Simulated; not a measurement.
## Run report: TiSi3, geometry relaxation (part 1 of 2)

System: TiSi3 (Cmmm, 8 atoms in the cell).
Method: DFT PBEsol, scalar-relativistic, plane waves, PAW, no spin polarisation.

The structure derives from an entry of the Crystallography Open Database. It belongs to a series of runs on one base structure; here: 6 of 8 Ti sites taken by Si, cell and atoms relaxed.

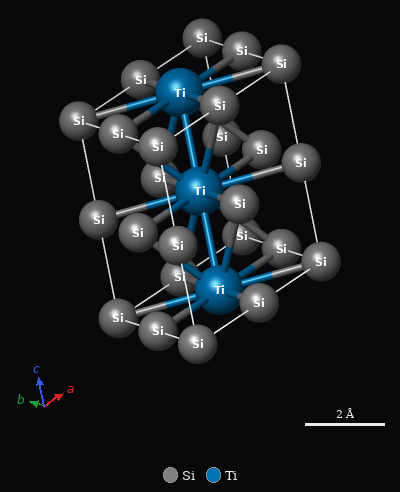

The input geometry (ball-and-stick view of the cell of the calculation, seen slightly off an axis). An atom can appear more than once, as a periodic image.

## Input file
```yaml
crystal:
  lattice:
    - [0.0, 3.8929718055, -3.8929718055]
    - [3.8929718055, 3.8929718055, 0.0]
    - [3.8929718055, 0.0, -3.8929718055]
  atoms:
    - { symbol: Si, position: [0.5, 0.0, 0.5] }
    - { symbol: Ti, position: [0.5, 0.5, 0.5] }
    - { symbol: Si, position: [0.0, 0.0, 0.5] }
    - { symbol: Si, position: [0.0, 0.5, 0.5] }
    - { symbol: Si, position: [0.5, 0.0, 0.0] }
    - { symbol: Ti, position: [0.5, 0.5, 0.0] }
    - { symbol: Si, position: [0.0, 0.0, 0.0] }
    - { symbol: Si, position: [0.0, 0.5, 0.0] }
basis:
  ecutwfc: 420
kpoints:
  mp_grid: { grid: [8, 8, 8] }
hamiltonian:
  xc: pbesol
scf:
  occupations: { method: gaussian, width: 0.1 }
output:
  forces: true
  stress: true
  eigenvalues: true
relax:
  adjacent_minimum: "off"
  f_tol: 0.015
  max_steps: 60
  cell: { stress_tol: 0.15 }
```

Machine: 1 thread of AMD EPYC (Zen 5), 32 GiB of memory available, shared host.

Run as:
```bash
dft run input.yaml --threads 1 --pin off --max-ram 2560MiB --backend cpu --events-out ev --progress --plain --runs-dir out
```

## Log
```
Engine: dft, x86_64-unknown-linux-gnu
Pseudopotentials: kind: paw
Pseudopotential: Si, paw, valence charge 4, recommended cutoff 420 eV (normal), Si.paw
Pseudopotential: Ti, paw, valence charge 12, recommended cutoff 420 eV (normal), Ti.paw
Functional definition: PBEsol
  exchange = pbesol_x
  correlation = pbesol_c
Crystal: 8 atoms, lattice volume = 117.998 Å³
Basis set: ecut = 420 eV, 2277 PW (Γ), exchange–correlation on 80×80×80 points (8 copies of the dense FFT grid, shifted against one another)
Bands: 32, of which v1, the nominal top of the filled ones, is band 24 counted from 1 (23 counted from 0)
Symmetry: 16 space group operations
Space group: Cmmm (ITA 65), of the structure as read, at distance tolerance 4.9e-5 Å
k-points: 95 of 512
Non-local potential: Si, projectors of the file, l = 0: 2, l = 1: 2, l = 2: 2
Non-local potential: Ti, projectors of the file, l = 0: 3, l = 1: 2, l = 2: 3, l = 3: 1
PAW form: soft (Blöchl's): semilocal exchange-correlation on the pseudo side does not see the compensation charge
PAW frozen core: Si, regenerated for the run's functional, and the local potential with it (the file was generated under x = pbe(κ = 0.804, μ = 0.2195149727645171), c = pbe(β = 0.06672455060314922))
PAW frozen core: Ti, regenerated for the run's functional, and the local potential with it (the file was generated under x = pbe(κ = 0.804, μ = 0.2195149727645171), c = pbe(β = 0.06672455060314922))
PAW one-centre angular grid: Si, 110 points (default); XC on 64 Gauss nodes
PAW one-centre angular grid: Ti, 590 points (default); XC on 64 Gauss nodes
Initial density: superposition of atomic densities (neutral atoms: chi_scale 0, normalization atom), corrected by the library's trained network
Initial wavefunctions: pseudopotential atomic-orbital guess
Functional: x = pbesol(κ = 0.804, μ = 0.12345679012345678), c = pbesol(β = 0.046)
SCF iter   1: F=—  HF=-8677.794419 eV  |F-HF|=—  |Δ(HF+E_count)|=         —  Δρ=5.44e-3  dr2=2.49e-2  ethr=1.77e-3  ⟨swp⟩=6.2  Hψ=14627  notcnv=0
preconditioner: auto → Kerker (q_TF=auto, 2.348 Å⁻¹)  [metal: Δε(μ)=0.008 eV  Ē_g=6.287 eV  σ=0.100 eV  W_gap=0.05  n_scr=26 (ndim 8)  ℏωp=19.3 eV  f_vac=0.000  D(μ)=4.71/eV (n_scr^D=50)]
SCF iter   2: F=—  HF=-8677.788383 eV  |F-HF|=—  |Δ(HF+E_count)|=   6.04e-3  Δρ=2.68e-3  dr2=7.34e-3  ethr=5.18e-5  ⟨swp⟩=1.8  Hψ=4199  notcnv=0  defer=6
SCF iter   3: F=—  HF=-8677.786494 eV  |F-HF|=—  |Δ(HF+E_count)|=   1.89e-3  Δρ=4.38e-4  dr2=5.46e-4  ethr=1.53e-5  ⟨swp⟩=3.0  Hψ=5406  notcnv=0  defer=6
SCF iter   4: F=—  HF=-8677.786413 eV  |F-HF|=—  |Δ(HF+E_count)|=   8.07e-5  Δρ=1.15e-4  dr2=1.38e-5  ethr=1.14e-6  ⟨swp⟩=2.1  Hψ=3624  notcnv=0  defer=6
SCF iter   5: F=—  HF=-8677.786403 eV  |F-HF|=—  |Δ(HF+E_count)|=   1.02e-5  Δρ=2.75e-5  dr2=6.14e-7  ethr=2.87e-8  ⟨swp⟩=2.0  Hψ=4993  notcnv=0  defer=6
SCF iter   6: F=-8677.786403 eV  HF=-8677.786403 eV  |F-HF|=1.55e-8  |Δ(HF+E_count)|=   1.43e-8  Δρ=5.31e-6  dr2=3.42e-8  ethr=2.08e-10  ⟨swp⟩=8.7  Hψ=12869  notcnv=0
SCF 1 converged in 6 iterations: F = -8677.786403 eV  dr2 = 3.42e-8
  greatest PAW one-centre occupation: 0.999 electrons in one spin orbital (limit 2), on the Ti atom at site 5 (counted from 0), in its partial waves of l = 0
relax step   1: F+E_penalty+E_count = -8677.78640273 eV  Δ(F+E_penalty+E_count) = +0.000e0 eV  max|allowed force component| = 2.674e-28 eV/Å  Δτ_max = 0.0000 Å  P = -5.932 GPa  Ω = 117.998 Å³  (6 SCF iters, dr2 threshold 1.00e-7 eV, accepted)
Crystal: 8 atoms, lattice volume = 111.214 Å³
Basis set: ecut = 420 eV, 2129 PW (Γ), exchange–correlation on 80×80×80 points (8 copies of the dense FFT grid, shifted against one another)
Initial density: handed on by an earlier stage of this run
Initial wavefunctions: those handed on with the density
iter 1 solved again at ethr=2.33e-4 eV; its pass at ethr=3.10e-3 eV (dr2=1.12e-1 eV) is discarded
SCF iter   1: F=—  HF=-8677.924009 eV  |F-HF|=—  |Δ(HF+E_count)|=         —  Δρ=5.83e-3  dr2=1.12e-1  ethr=2.33e-4  ⟨swp⟩=1.0  Hψ=18062  notcnv=0
preconditioner: auto → Kerker (q_TF=auto, 2.372 Å⁻¹)  [metal: Δε(μ)=0.005 eV  Ē_g=6.519 eV  σ=0.100 eV  W_gap=0.03  n_scr=26 (ndim 8)  ℏωp=19.9 eV  f_vac=0.000  D(μ)=4.63/eV (n_scr^D=42)]
SCF iter   2: F=—  HF=-8677.912357 eV  |F-HF|=—  |Δ(HF+E_count)|=   1.17e-2  Δρ=2.72e-3  dr2=2.75e-2  ethr=2.32e-4  ⟨swp⟩=1.0  Hψ=3040  notcnv=0
SCF iter   3: F=—  HF=-8677.907521 eV  |F-HF|=—  |Δ(HF+E_count)|=   4.84e-3  Δρ=3.50e-4  dr2=3.00e-4  ethr=5.73e-5  ⟨swp⟩=2.2  Hψ=3774  notcnv=0
SCF iter   4: F=—  HF=-8677.907469 eV  |F-HF|=—  |Δ(HF+E_count)|=   5.28e-5  Δρ=1.02e-4  dr2=1.30e-5  ethr=6.25e-7  ⟨swp⟩=2.2  Hψ=4368  notcnv=0
iter 5 did not close the SCF: its close was put off for the readings that it lacked (scf_convergence_deferred on its scf_iter line)
SCF iter   5: F=-8677.907467 eV  HF=-8677.907467 eV  |F-HF|=1.01e-7  |Δ(HF+E_count)|=   1.94e-6  Δρ=1.28e-5  dr2=2.05e-7  ethr=2.72e-8  ⟨swp⟩=2.1  Hψ=3803  notcnv=0
SCF iter   6: F=-8677.907467 eV  HF=-8677.907467 eV  |F-HF|=3.33e-9  |Δ(HF+E_count)|=   2.66e-8  Δρ=2.68e-6  dr2=7.19e-9  ethr=4.27e-10  ⟨swp⟩=3.5  Hψ=12119  notcnv=0
the search or the solves at the SCF's close seem to have found levels that the self-consistency loop had missed (the run counts 2). By its estimate they hold under 1e-12 electrons; where the run keeps them, the occupations were computed again with them
SCF 2 converged in 6 iterations: F = -8677.907467 eV  dr2 = 7.19e-9
relax step   2: F+E_penalty+E_count = -8677.90746661 eV  Δ(F+E_penalty+E_count) = -1.211e-1 eV  max|allowed force component| = 1.691e-29 eV/Å  Δτ_max = 0.0000 Å  P = +0.946 GPa  Ω = 111.214 Å³  energy of the carried Pulay correction = +1.421e-3 eV  (6 SCF iters, dr2 threshold 8.00e-7 eV, accepted)
Crystal: 8 atoms, lattice volume = 112.101 Å³
Basis set: ecut = 420 eV, 2161 PW (Γ), exchange–correlation on 80×80×80 points (8 copies of the dense FFT grid, shifted against one another)
iter 1 solved again at ethr=5.47e-6 eV; its pass at ethr=3.10e-3 eV (dr2=2.62e-3 eV) is discarded
SCF iter   1: F=—  HF=-8677.910116 eV  |F-HF|=—  |Δ(HF+E_count)|=         —  Δρ=8.41e-4  dr2=2.34e-3  ethr=5.47e-6  ⟨swp⟩=2.3  Hψ=15120  notcnv=0
preconditioner: auto → Kerker (q_TF=auto, 2.369 Å⁻¹)  [metal: Δε(μ)=0.001 eV  Ē_g=6.521 eV  σ=0.100 eV  W_gap=0.00  n_scr=26 (ndim 8)  ℏωp=19.8 eV  f_vac=0.000  D(μ)=4.72/eV (n_scr^D=50)]
SCF iter   2: F=—  HF=-8677.909878 eV  |F-HF|=—  |Δ(HF+E_count)|=   2.38e-4  Δρ=3.78e-4  dr2=5.42e-4  ethr=4.88e-6  ⟨swp⟩=1.0  Hψ=3044  notcnv=0
SCF iter   3: F=—  HF=-8677.909783 eV  |F-HF|=—  |Δ(HF+E_count)|=   9.51e-5  Δρ=5.65e-5  dr2=9.34e-6  ethr=1.13e-6  ⟨swp⟩=2.0  Hψ=3516  notcnv=0
iter 4 did not close the SCF: its close was put off for the readings that it lacked (scf_convergence_deferred on its scf_iter line)
SCF iter   4: F=-8677.909780 eV  HF=-8677.909780 eV  |F-HF|=2.40e-7  |Δ(HF+E_count)|=   2.34e-6  Δρ=1.71e-5  dr2=3.47e-7  ethr=1.95e-8  ⟨swp⟩=2.1  Hψ=4152  notcnv=0
iter 5 did not close the SCF: its close was put off for the readings that it lacked (scf_convergence_deferred on its scf_iter line)
SCF iter   5: F=-8677.909780 eV  HF=-8677.909780 eV  |F-HF|=6.18e-11  |Δ(HF+E_count)|=   5.63e-8  Δρ=1.74e-6  dr2=1.96e-9  ethr=7.23e-10  ⟨swp⟩=2.5  Hψ=4670  notcnv=0
SCF iter   6: F=-8677.909780 eV  HF=-8677.909780 eV  |F-HF|=5.09e-11  |Δ(HF+E_count)|=  7.46e-11  Δρ=3.57e-7  dr2=1.29e-10  ethr=4.08e-12  ⟨swp⟩=1.4  Hψ=9358  notcnv=0
SCF 3 converged in 6 iterations: F = -8677.909780 eV  dr2 = 1.29e-10
relax step   3: F+E_penalty+E_count = -8677.90978015 eV  Δ(F+E_penalty+E_count) = -2.314e-3 eV  max|allowed force component| = 1.525e-28 eV/Å  Δτ_max = 0.0000 Å  P = -0.080 GPa  Ω = 112.101 Å³  energy of the carried Pulay correction = +1.230e-3 eV  (6 SCF iters, dr2 threshold 8.00e-7 eV, accepted)
Crystal: 8 atoms, lattice volume = 112.038 Å³
iter 1 solved again at ethr=3.03e-8 eV; its pass at ethr=3.10e-3 eV (dr2=1.45e-5 eV) is discarded
SCF iter   1: F=—  HF=-8677.909858 eV  |F-HF|=—  |Δ(HF+E_count)|=         —  Δρ=9.73e-5  dr2=1.49e-5  ethr=3.03e-8  ⟨swp⟩=2.1  Hψ=14951  notcnv=0
preconditioner: auto → Kerker (q_TF=auto, 2.369 Å⁻¹)  [metal: Δε(μ)=0.004 eV  Ē_g=6.518 eV  σ=0.100 eV  W_gap=0.02  n_scr=26 (ndim 8)  ℏωp=19.8 eV  f_vac=0.000  D(μ)=4.73/eV (n_scr^D=50)]
SCF iter   2: F=—  HF=-8677.909858 eV  |F-HF|=—  |Δ(HF+E_count)|=   1.00e-7  Δρ=5.32e-5  dr2=4.24e-6  ethr=3.03e-8  ⟨swp⟩=1.0  Hψ=3041  notcnv=0
iter 3 did not close the SCF: its close was put off for the readings that it lacked (scf_convergence_deferred on its scf_iter line)
SCF iter   3: F=-8677.909857 eV  HF=-8677.909857 eV  |F-HF|=3.60e-8  |Δ(HF+E_count)|=   1.31e-6  Δρ=7.23e-6  dr2=6.67e-8  ethr=8.82e-9  ⟨swp⟩=2.5  Hψ=4433  notcnv=0
iter 4 did not close the SCF: its close was put off for the readings that it lacked (scf_convergence_deferred on its scf_iter line)
SCF iter   4: F=-8677.909857 eV  HF=-8677.909857 eV  |F-HF|=2.13e-9  |Δ(HF+E_count)|=   1.98e-8  Δρ=1.61e-6  dr2=3.17e-9  ethr=1.39e-10  ⟨swp⟩=2.2  Hψ=4530  notcnv=0
iter 5 did not close the SCF: its close was put off for the readings that it lacked (scf_convergence_deferred on its scf_iter line)
SCF iter   5: F=-8677.909857 eV  HF=-8677.909857 eV  |F-HF|=1.09e-11  |Δ(HF+E_count)|=  1.87e-10  Δρ=2.73e-7  dr2=3.50e-11  ethr=6.60e-12  ⟨swp⟩=2.1  Hψ=3707  notcnv=0
SCF iter   6: F=-8677.909857 eV  HF=-8677.909857 eV  |F-HF|=5.46e-12  |Δ(HF+E_count)|=  1.82e-12  Δρ=5.28e-8  dr2=2.81e-12  ethr=1.00e-12  ⟨swp⟩=1.0  Hψ=6475  notcnv=0
SCF 4 converged in 6 iterations: F = -8677.909857 eV  dr2 = 2.81e-12
relax step   4: F+E_penalty+E_count = -8677.90985653 eV  Δ(F+E_penalty+E_count) = -7.639e-5 eV  max|allowed force component| = 2.757e-28 eV/Å  Δτ_max = 0.0000 Å  P = -0.009 GPa  Ω = 112.038 Å³  energy of the carried Pulay correction = +1.243e-3 eV  (6 SCF iters, dr2 threshold 6.91e-8 eV, accepted)
Initial wavefunctions: pseudopotential atomic-orbital guess (no wavefunctions were taken with the density)
iter 1 solved again at ethr=6.55e-7 eV; its pass at ethr=3.10e-3 eV (dr2=3.14e-4 eV) is discarded
SCF iter   1: F=—  HF=-8677.908933 eV  |F-HF|=—  |Δ(HF+E_count)|=         —  Δρ=3.46e-5  dr2=1.52e-7  ethr=6.55e-7  ⟨swp⟩=2.8  Hψ=21099  notcnv=0
eigensolver tolerance schedule: the retry pair's looser diagonalisation over-reported the residual by 2069.10 of it (diagonalisation noise at 0.78 of the residual, at the tolerance the schedule requests for it); recorded, not acted on — ethr = c·dr2/N_el stays at c = 1.0e-1
preconditioner: auto → Kerker (q_TF=auto, 2.369 Å⁻¹)  [metal: Δε(μ)=0.003 eV  Ē_g=6.518 eV  σ=0.100 eV  W_gap=0.02  n_scr=26 (ndim 8)  ℏωp=19.8 eV  f_vac=0.000  D(μ)=4.73/eV (n_scr^D=50)]
SCF iter   2: F=—  HF=-8677.908935 eV  |F-HF|=—  |Δ(HF+E_count)|=   2.31e-6  Δρ=1.80e-5  dr2=3.96e-8  ethr=3.16e-10  ⟨swp⟩=2.4  Hψ=4471  notcnv=0
iter 3 did not close the SCF: its close was put off for the readings that it lacked (scf_convergence_deferred on its scf_iter line)
SCF iter   3: F=-8677.908935 eV  HF=-8677.908935 eV  |F-HF|=9.09e-11  |Δ(HF+E_count)|=   9.18e-8  Δρ=7.27e-7  dr2=1.06e-10  ethr=8.25e-11  ⟨swp⟩=2.0  Hψ=5327  notcnv=0
iter 4 did not close the SCF: its close was put off for the readings that it lacked (scf_convergence_deferred on its scf_iter line)
SCF iter   4: F=-8677.908935 eV  HF=-8677.908935 eV  |F-HF|=1.82e-12  |Δ(HF+E_count)|=  1.09e-10  Δρ=1.03e-7  dr2=6.28e-12  ethr=1.00e-12  ⟨swp⟩=1.0  Hψ=3042  notcnv=0
iter 5 did not close the SCF: its close was put off for the readings that it lacked (scf_convergence_deferred on its scf_iter line)
SCF iter   5: F=-8677.908935 eV  HF=-8677.908935 eV  |F-HF|=3.64e-12  |Δ(HF+E_count)|=  1.82e-12  Δρ=1.04e-8  dr2=7.03e-14  ethr=1.00e-12  ⟨swp⟩=1.0  Hψ=3040  notcnv=0
iter 6 did not close the SCF: its close was put off for the readings that it lacked (scf_convergence_deferred on its scf_iter line)
SCF iter   6: F=-8677.908935 eV  HF=-8677.908935 eV  |F-HF|=0.00e0  |Δ(HF+E_count)|=  1.82e-12  Δρ=2.23e-9  dr2=5.22e-15  ethr=1.00e-12  ⟨swp⟩=1.0  Hψ=3040  notcnv=0
SCF iter   7: F=-8677.908935 eV  HF=-8677.908935 eV  |F-HF|=1.82e-12  |Δ(HF+E_count)|=    0.00e0  Δρ=5.68e-10  dr2=3.13e-16  ethr=1.00e-12  ⟨swp⟩=1.2  Hψ=6757  notcnv=0
SCF 5 converged in 7 iterations: F = -8677.908935 eV  dr2 = 3.13e-16
relax step   5: F+E_penalty+E_count = -8677.90893495 eV  Δ(F+E_penalty+E_count) = +9.216e-4 eV  max|allowed force component| = 8.732e-29 eV/Å  Δτ_max = 0.0000 Å  P = -0.024 GPa  Ω = 112.038 Å³  stress off target by 1.11e-1 GPa  SCF on the basis re-selected at this cell (its energy is not comparable with the rows above)  (7 SCF iters)
```

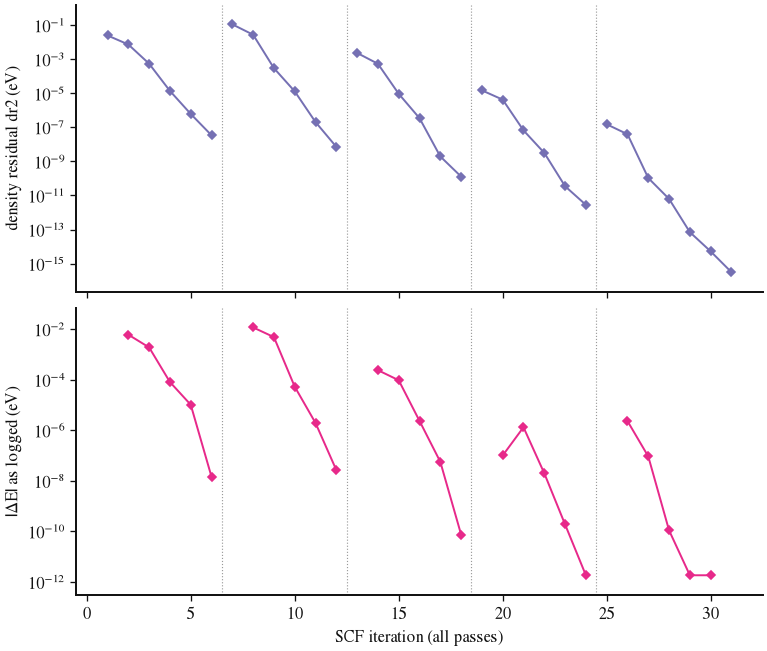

Convergence of the self-consistent field: density residual dr2 and size of the energy change against the SCF iteration. The dotted lines part the SCF passes of the relaxation: geometry steps, rejected trials and re-solves on a re-selected basis. The 5 passes take 6 to 7 iterations each, 31 in all.

Time and hardware: the PBEsol cell relaxation behind this (8 atoms in its input) needed 31 s of wall time on one thread of AMD EPYC 9R45 (Zen 5). The machine was shared, so the time is rough. The program was a development build.
